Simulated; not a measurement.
**CH5BN2O: a short trajectory**

What does CH5BN2O do in its first 60 fs with a Langevin thermostat, with the temperature set to 1500 K?

Computed with an electronic-structure code, Gaussian basis. Level: BLYP/def2-SVP with D3(BJ) dispersion.

**1. The relaxed structure**

An earlier PBE0-D4 in a triple-zeta def2 set relaxation fixed the geometry.

SMILES `NBNC=O`, 10 atoms, charge 0, spin multiplicity 1.

Atoms are counted from 1 here; the program's logs count them from 0.

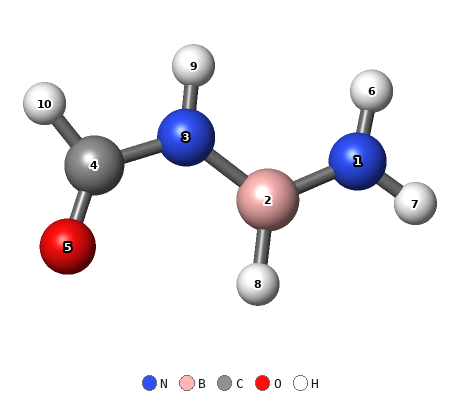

The structure; nitrogen blue, boron pink, carbon grey, oxygen red, hydrogen white; atoms are numbered from 1 in the order of the file.

**2. Dynamics**

The input, in.yaml:

```yaml
crystal:
  periodic: [false, false, false]
  atoms:
    - {symbol: N, position_ang: [-0.112520, 1.077306, 1.535670]}
    - {symbol: B, position_ang: [-0.504477, 0.199119, 0.523013]}
    - {symbol: N, position_ang: [0.442859, -0.210135, -0.486152]}
    - {symbol: C, position_ang: [0.194448, -1.063307, -1.532676]}
    - {symbol: O, position_ang: [-0.852938, -1.602680, -1.768327]}
    - {symbol: H, position_ang: [0.807685, 1.470441, 1.635564]}
    - {symbol: H, position_ang: [-0.753900, 1.375669, 2.247724]}
    - {symbol: H, position_ang: [-1.617056, -0.216806, 0.483907]}
    - {symbol: H, position_ang: [1.390635, 0.135920, -0.466030]}
    - {symbol: H, position_ang: [1.088265, -1.216629, -2.169691]}
basis:
  gaussian: {orbitals: def2-SVP}
hamiltonian: {xc: {name: BLYP}, dispersion: d3bj}
md: {timestep: 2 fs, n_steps: 30, ensemble: nvt_langevin, temperature: 1500, initial_velocities: maxwell_boltzmann, friction: 0.01, seed: 704}
```

Launch:

```
$ dft run in.yaml --threads 2 --pin off --events-out ev --progress --plain --max-ram 4352MiB
```

Output:

```text
Functional definition: BLYP
  name "BLYP"
  cite "Becke, Phys. Rev. A 38, 3098 (1988) doi:10.1103/PhysRevA.38.3098"
  cite "Lee, Yang & Parr, Phys. Rev. B 37, 785 (1988) doi:10.1103/PhysRevB.37.785"
  parameter beta = 0.0042
  parameter a = 0.04918
  parameter b = 0.132
  parameter c = 0.2533
  parameter d = 0.349
  exchange = b88_x(beta = beta)
  correlation = lyp_c(a = a, b = b, c = c, d = d)
1089 factors; their error is unknown
mean field evaluation 1: about -6803.1796 eV, gradient 8.3e1 eV
mean field evaluation 2: about -6767.0261 eV, gradient 1.5e2 eV
mean field evaluation 4: about -6816.2363 eV, gradient 1.8e1 eV
mean field evaluation 8: about -6816.8669 eV, gradient 1.3e-1 eV
mean field evaluation 16: about -6816.8131 eV, gradient 4.8e-4 eV
mean field -6816.81306167 eV, -250.5132594144 hartree, gradient 3.0e-5 eV, S^2 0.000000; 0 other end points of the search recorded, 0 dependent functions left out
the calculation of the forces begins
reference -6816.81337281 eV, -250.5132708485 hartree; 19, 19 occupied and 76, 76 virtual orbitals, 1089 factors
md step     0: t =     0.00 fs  T =  1350.0 K  F+E_penalty+E_count = -6817.16625448 eV  E_kin = 1.745010 eV  (29 SCF iters)
these checks for a lower state are left out or cut short: starts, cluster_reference, orbital_swaps, neighbouring_geometries, increment
1089 factors; their error is unknown
mean field -6816.33655843 eV, -250.4957482433 hartree, gradient 2.2e-5 eV, S^2 0.000000; 0 other end points of the search recorded, 0 dependent functions left out
the calculation of the forces begins
reference -6816.33686648 eV, -250.4957595641 hartree; 19, 19 occupied and 76, 76 virtual orbitals, 1089 factors
md step     1: t =     2.00 fs  T =  1089.3 K  F+E_penalty+E_count = -6816.68830599 eV  E_kin = 1.408024 eV  (30 SCF iters, 7 dispersion substeps)
these checks for a lower state are left out or cut short: starts, cluster_reference, orbital_swaps, neighbouring_geometries, increment
1089 factors; their error is unknown
mean field evaluation 32: about -6816.2947 eV, gradient 1.0e-5 eV
mean field -6816.29472977 eV, -250.4942110684 hartree, gradient 1.0e-5 eV, S^2 0.000000; 0 other end points of the search recorded, 0 dependent functions left out
the calculation of the forces begins
reference -6816.29503972 eV, -250.4942224590 hartree; 19, 19 occupied and 76, 76 virtual orbitals, 1089 factors
md step     2: t =     4.00 fs  T =  1030.1 K  F+E_penalty+E_count = -6816.64508022 eV  E_kin = 1.331479 eV  (31 SCF iters, 7 dispersion substeps)
[... from here on, the SCF cycles and remarks between the steps are left out ...]
md step     3: t =     6.00 fs  T =   894.1 K  F+E_penalty+E_count = -6816.49676337 eV  E_kin = 1.155749 eV  (31 SCF iters, 7 dispersion substeps)
md step     4: t =     8.00 fs  T =   936.2 K  F+E_penalty+E_count = -6816.32508365 eV  E_kin = 1.210126 eV  (31 SCF iters, 7 dispersion substeps)
md step     5: t =    10.00 fs  T =   946.8 K  F+E_penalty+E_count = -6816.56987568 eV  E_kin = 1.223874 eV  (31 SCF iters, 7 dispersion substeps)
md step     6: t =    12.00 fs  T =   759.5 K  F+E_penalty+E_count = -6816.33352943 eV  E_kin = 0.981764 eV  (31 SCF iters, 7 dispersion substeps)
md step     7: t =    14.00 fs  T =   703.1 K  F+E_penalty+E_count = -6816.45679147 eV  E_kin = 0.908792 eV  (31 SCF iters, 7 dispersion substeps)
md step     8: t =    16.00 fs  T =   607.3 K  F+E_penalty+E_count = -6816.10815893 eV  E_kin = 0.784998 eV  (32 SCF iters, 7 dispersion substeps)
md step     9: t =    18.00 fs  T =   690.8 K  F+E_penalty+E_count = -6816.44246585 eV  E_kin = 0.892897 eV  (32 SCF iters, 7 dispersion substeps)
md step    10: t =    20.00 fs  T =   669.7 K  F+E_penalty+E_count = -6816.21610965 eV  E_kin = 0.865671 eV  (32 SCF iters, 7 dispersion substeps)
md step    11: t =    22.00 fs  T =   792.3 K  F+E_penalty+E_count = -6816.17226210 eV  E_kin = 1.024161 eV  (30 SCF iters, 7 dispersion substeps)
md step    12: t =    24.00 fs  T =   772.1 K  F+E_penalty+E_count = -6816.17294821 eV  E_kin = 0.998003 eV  (32 SCF iters, 7 dispersion substeps)
md step    13: t =    26.00 fs  T =   866.4 K  F+E_penalty+E_count = -6816.04284144 eV  E_kin = 1.119860 eV  (30 SCF iters, 7 dispersion substeps)
md step    14: t =    28.00 fs  T =   875.3 K  F+E_penalty+E_count = -6816.05903328 eV  E_kin = 1.131457 eV  (31 SCF iters, 7 dispersion substeps)
md step    15: t =    30.00 fs  T =   823.4 K  F+E_penalty+E_count = -6816.00982808 eV  E_kin = 1.064305 eV  (31 SCF iters, 7 dispersion substeps)
md step    16: t =    32.00 fs  T =  1019.3 K  F+E_penalty+E_count = -6816.40691065 eV  E_kin = 1.317518 eV  (31 SCF iters, 7 dispersion substeps)
md step    17: t =    34.00 fs  T =  1149.1 K  F+E_penalty+E_count = -6816.51213656 eV  E_kin = 1.485331 eV  (31 SCF iters, 7 dispersion substeps)
md step    18: t =    36.00 fs  T =  1111.8 K  F+E_penalty+E_count = -6816.40607614 eV  E_kin = 1.437143 eV  (30 SCF iters, 7 dispersion substeps)
md step    19: t =    38.00 fs  T =  1234.2 K  F+E_penalty+E_count = -6816.31693678 eV  E_kin = 1.595382 eV  (39 SCF iters, 7 dispersion substeps)
md step    20: t =    40.00 fs  T =  1200.4 K  F+E_penalty+E_count = -6816.27190821 eV  E_kin = 1.551583 eV  (31 SCF iters, 7 dispersion substeps)
md step    21: t =    42.00 fs  T =  1090.6 K  F+E_penalty+E_count = -6816.23473994 eV  E_kin = 1.409770 eV  (31 SCF iters, 7 dispersion substeps)
md step    22: t =    44.00 fs  T =  1114.5 K  F+E_penalty+E_count = -6816.31047353 eV  E_kin = 1.440657 eV  (31 SCF iters, 7 dispersion substeps)
md step    23: t =    46.00 fs  T =   933.8 K  F+E_penalty+E_count = -6816.08213928 eV  E_kin = 1.207046 eV  (31 SCF iters, 7 dispersion substeps)
md step    24: t =    48.00 fs  T =   731.3 K  F+E_penalty+E_count = -6815.88352936 eV  E_kin = 0.945307 eV  (31 SCF iters, 7 dispersion substeps)
md step    25: t =    50.00 fs  T =   850.0 K  F+E_penalty+E_count = -6815.82112516 eV  E_kin = 1.098723 eV  (32 SCF iters, 7 dispersion substeps)
md step    26: t =    52.00 fs  T =  1052.2 K  F+E_penalty+E_count = -6815.91928024 eV  E_kin = 1.360053 eV  (30 SCF iters, 7 dispersion substeps)
md step    27: t =    54.00 fs  T =  1303.0 K  F+E_penalty+E_count = -6816.02143521 eV  E_kin = 1.684247 eV  (31 SCF iters, 7 dispersion substeps)
md step    28: t =    56.00 fs  T =  1193.0 K  F+E_penalty+E_count = -6815.89301364 eV  E_kin = 1.542104 eV  (31 SCF iters, 7 dispersion substeps)
md step    29: t =    58.00 fs  T =  1321.5 K  F+E_penalty+E_count = -6815.97474552 eV  E_kin = 1.708178 eV  (31 SCF iters, 7 dispersion substeps)
these checks for a lower state are left out or cut short: starts, cluster_reference, orbital_swaps, neighbouring_geometries, increment
1089 factors; their error is unknown
mean field -6815.35460232 eV, -250.4596620222 hartree, gradient 2.3e-5 eV, S^2 0.000000; 0 other end points of the search recorded, 0 dependent functions left out
the calculation of the forces begins
reference -6815.35491915 eV, -250.4596736653 hartree; 19, 19 occupied and 76, 76 virtual orbitals, 1089 factors
1089 factors; their error is unknown
mean field evaluation 256: about -6811.8062 eV, gradient 4.1e1 eV
mean field -6815.35460232 eV, -250.4596620222 hartree, gradient 2.6e-5 eV, S^2 0.000000; 1 other end points of the search recorded, 0 dependent functions left out
the calculation of the forces begins
reference -6815.35491915 eV, -250.4596736653 hartree; 19, 19 occupied and 76, 76 virtual orbitals, 1089 factors
md step    30: t =    60.00 fs  T =  1105.0 K  F+E_penalty+E_count = -6815.70395764 eV  E_kin = 1.428326 eV  (30 SCF iters, 7 dispersion substeps)
Total energy: -6815.70427446 eV, -250.4725122363 hartree
Atom 0 at     0.507944     1.038719     1.298673 Å, force    -1.143046     2.171418     3.666300 eV/Å
Atom 1 at     0.184158    -0.283688     0.891751 Å, force    -0.591588     0.507829    -1.498205 eV/Å
Atom 2 at     0.692295    -0.324355    -0.547875 Å, force    -5.682447    -3.263336     0.504035 eV/Å
Atom 3 at     0.029356    -0.851381    -1.682198 Å, force    -2.415401     0.624506     1.218193 eV/Å
Atom 4 at    -1.237605    -1.049561    -1.723932 Å, force     4.090365     0.205029    -0.055894 eV/Å
Atom 5 at     0.203033     1.940707     0.787576 Å, force     0.972165    -1.962452     0.469009 eV/Å
Atom 6 at     0.405280     1.255588     2.374385 Å, force     0.090436    -0.381455    -2.266000 eV/Å
Atom 7 at    -0.504643    -1.163017     1.571581 Å, force     1.310670     0.988743    -0.973163 eV/Å
Atom 8 at     1.580726    -0.014238    -0.635196 Å, force     4.026517     1.381156    -0.778577 eV/Å
Atom 9 at     0.784991    -0.934297    -2.520544 Å, force    -0.657671    -0.271439    -0.285698 eV/Å
Dipole moment:     0.616679     0.531832     0.357024 e Å
```

Wall time 73 s (2 threads of Arm Neoverse N1, shared host).

**3. The trajectory**

Every 2 steps, with energies from the start:

| time (fs) | T (K) | potential (meV) | N1–H6 (Å) |
| --- | --- | --- | --- |
| 0.0 | 1350 | 0.0 | 1.006 |
| 4.0 | 1030 | 521.2 | 1.107 |
| 8.0 | 936 | 841.2 | 0.944 |
| 12.0 | 760 | 832.7 | 1.142 |
| 16.0 | 607 | 1058.1 | 0.924 |
| 20.0 | 670 | 950.1 | 1.140 |
| 24.0 | 772 | 993.3 | 0.996 |
| 28.0 | 875 | 1107.2 | 1.101 |
| 32.0 | 1019 | 759.3 | 1.122 |
| 36.0 | 1112 | 760.2 | 0.958 |
| 40.0 | 1200 | 894.3 | 1.174 |
| 44.0 | 1115 | 855.8 | 0.975 |
| 48.0 | 731 | 1282.7 | 1.103 |
| 52.0 | 1052 | 1247.0 | 1.045 |
| 56.0 | 1193 | 1273.2 | 1.031 |
| 60.0 | 1105 | 1462.3 | 1.081 |

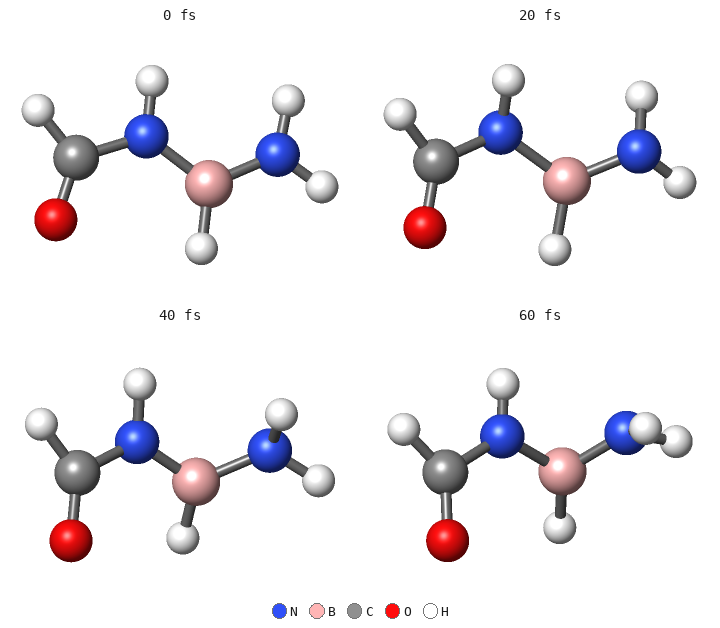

Four frames; sticks are those of the first frame.

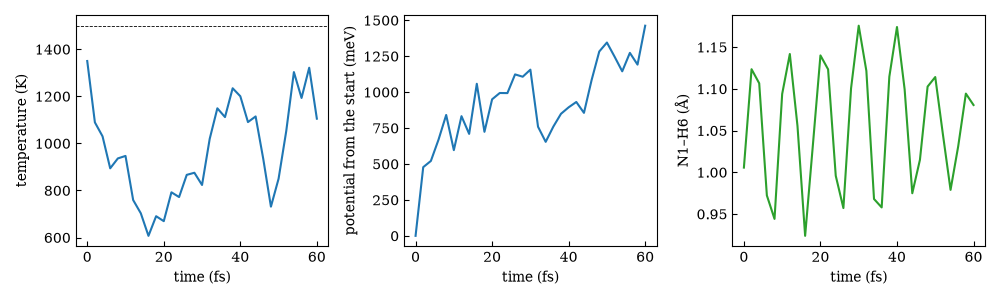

Temperature (the set value dashed), potential energy and the bond that swings most.

Positions (Å) and forces (eV/Å) at 60.0 fs:

```xyz
10

N     0.508    1.039    1.299   -1.143    2.171    3.666
B     0.184   -0.284    0.892   -0.592    0.508   -1.498
N     0.692   -0.324   -0.548   -5.682   -3.263    0.504
C     0.029   -0.851   -1.682   -2.415    0.625    1.218
O    -1.238   -1.050   -1.724    4.090    0.205   -0.056
H     0.203    1.941    0.788    0.972   -1.962    0.469
H     0.405    1.256    2.374    0.090   -0.381   -2.266
H    -0.505   -1.163    1.572    1.311    0.989   -0.973
H     1.581   -0.014   -0.635    4.027    1.381   -0.779
H     0.785   -0.934   -2.521   -0.658   -0.271   -0.286
```

**4. Outcome**

```
                         quantity                            value
                           length               30 steps of 2.0 fs
temperature, first and last frame                     1350, 1105 K
         temperature, second half  mean 1077 K, from 731 to 1322 K
           swing of the potential                         1462 meV
                   range of N1–H6                 0.924 to 1.176 Å
```

In words: The temperature starts at 1350 K and ranges from 607 to 1350 K; in so small a system it swings widely. N1–H6 swings most, by 0.25 Å; no bond breaks. A run of 60 fs gives no averages.
